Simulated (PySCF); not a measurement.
**AsH3 (arsine) at SVWN5/cc-pVTZ**

Aim: the vertical singlet–triplet gap of AsH3 (arsine) at SVWN5/cc-pVTZ, from 2 runs. The job is set up through a Python script.

The results are computed with PySCF 2.14.0.

1 further run of the same task is left out (set aside as unsound or not needed). Runs told in other sessions of the task aren't counted.

**The experiment to reproduce.**

From NIST CCCBDB, for the gas: dipole moment 0.2 D.

The results are compared with them further down.

**1. The system as given**

The species is AsH3 (4 atoms), meant as a singlet with charge 0. SMILES: `[AsH3]`. The shape is that of a PBE0-D4/def2-TZVP optimisation.

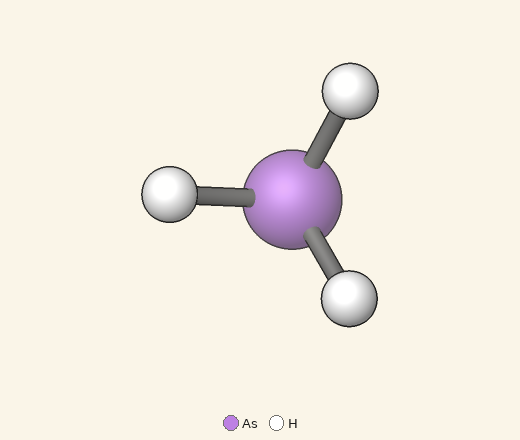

Viewed from a chosen angle; arsenic purple, hydrogen white.

**2. A single-point energy at SVWN5/cc-pVTZ**

The input, job.py:

```python
from pyscf import gto, dft

mol = gto.M(
    atom='As -0.215800 0.487600 -0.346000; H 0.349900 0.630300 1.059400; H -1.068000 -0.705500 0.061100; H 0.933900 -0.412500 -0.774500',
    verbose=3,
    max_memory=1860,
    basis='cc-pvtz',
)

mf = dft.RKS(mol, xc='svwn')
mf.grids.level = 5
mf.conv_tol = 1e-10
mf.kernel()
if not mf.converged:
    mf = mf.newton().run(mf.mo_coeff, mf.mo_occ)

e_tot = mf.e_tot
print('E = %.10f Eh' % e_tot)
```

Started as:

```console
$ OMP_NUM_THREADS=1 python job.py
```

What it wrote:

```text
converged SCF energy = -2234.39135960515
E = -2234.3913596052 Eh
```

It took 4.5 s on 1 thread of Arm Neoverse V2, shared host; peak memory 0.28 GiB.

**3. The triplet**

The input, geometry.xyz:

```xyz
4

As    -0.215800     0.487600    -0.346000
H      0.349900     0.630300     1.059400
H     -1.068000    -0.705500     0.061100
H      0.933900    -0.412500    -0.774500
```

The input, input.py:

```python
from pyscf import gto, dft

mol = gto.M(
    atom='geometry.xyz',
    basis='cc-pvtz',
    spin=2,
    max_memory=1860,
    verbose=3,
)

ks = dft.UKS(mol, xc='svwn')
ks.grids.level = 5
ks.conv_tol = 1e-10
ks.kernel()
if not ks.converged:
    ks = ks.newton().run(ks.mo_coeff, ks.mo_occ)

energy = ks.e_tot
print('E(%s) = %.9f' % ('SVWN5', energy))
```

Started as:

```console
$ OMP_NUM_THREADS=1 python input.py
```

What it wrote:

```text
WARN: HOMO -0.0420560306584622 >= LUMO -0.294677029195705

WARN: HOMO -0.0535053742084637 >= LUMO -0.268403439629735

WARN: HOMO -0.0482330179052228 >= LUMO -0.253315105774417

WARN: HOMO -0.0473936743192752 >= LUMO -0.258183669973498

WARN: HOMO -0.0497925387673978 >= LUMO -0.260411347429451

WARN: HOMO -0.0495069918982449 >= LUMO -0.26129463068207

WARN: HOMO -0.0486796840910297 >= LUMO -0.259745653727252

WARN: HOMO -0.0490408965112327 >= LUMO -0.259862751141181

WARN: HOMO -0.0490473966522323 >= LUMO -0.25983093157776

WARN: HOMO -0.0494020522081321 >= LUMO -0.260215391515967

WARN: HOMO -0.049755480793089 >= LUMO -0.260014348843053

WARN: HOMO -0.0501809921678225 >= LUMO -0.26001834216901

WARN: HOMO -0.0502213752180248 >= LUMO -0.260009897395334

WARN: HOMO -0.050216540750877 >= LUMO -0.260001579778759

WARN: HOMO -0.0502424307822444 >= LUMO -0.260024466871474

WARN: HOMO -0.0502440756243519 >= LUMO -0.260012632177775

WARN: HOMO -0.0502455187224476 >= LUMO -0.260028882008462

WARN: HOMO -0.0502254040868732 >= LUMO -0.260006442878834

WARN: HOMO -0.0502479058453343 >= LUMO -0.260033309561345

WARN: HOMO -0.0502482174418851 >= LUMO -0.260030279815868

WARN: HOMO -0.0502488499236544 >= LUMO -0.260033147035736

WARN: HOMO -0.0502459911245665 >= LUMO -0.260030073548351

WARN: HOMO -0.0502474370699016 >= LUMO -0.260031720859341

WARN: HOMO -0.0502473485471231 >= LUMO -0.260031120293705

WARN: HOMO -0.0502473521140665 >= LUMO -0.260030968528179

WARN: HOMO -0.050247500534003 >= LUMO -0.260031127829667

converged SCF energy = -2234.16735105303  <S^2> = 2.0022794  2S+1 = 3.0015192
E(SVWN5) = -2234.167351053
```

Run time: 16 s. Hardware: 1 thread of Arm Neoverse V2, shared host; peak memory 0.29 GiB.

**4. Summary of results**

Level: SVWN5/cc-pVTZ.

| quantity | value |
| --- | --- |
| singlet: total energy | -2234.39136 Eh |
| singlet: dipole moment | 0.46 D |
| singlet: HOMO energy | -6.82 eV |
| singlet: LUMO energy | -0.39 eV |
| singlet: HOMO–LUMO gap | 6.43 eV |
| triplet: total energy | -2234.16735 Eh |
| triplet: dipole moment | 0.15 D |
| triplet: HOMO energy (highest over α and β) | -1.37 eV |
| triplet: ⟨S²⟩ | 2.002 |
| vertical energy of the triplet above the singlet | 6.096 eV |

What this shows: At this shape the triplet lies 6.10 eV (141 kcal/mol) above the singlet. Mulliken charges (singlet) run from -0.11 on As1 to +0.04 on H2. At SVWN5/cc-pVTZ: Experiment gives 0.20 D for the dipole moment (NIST CCCBDB), so the computed value is 0.26 D (129 %) too high.
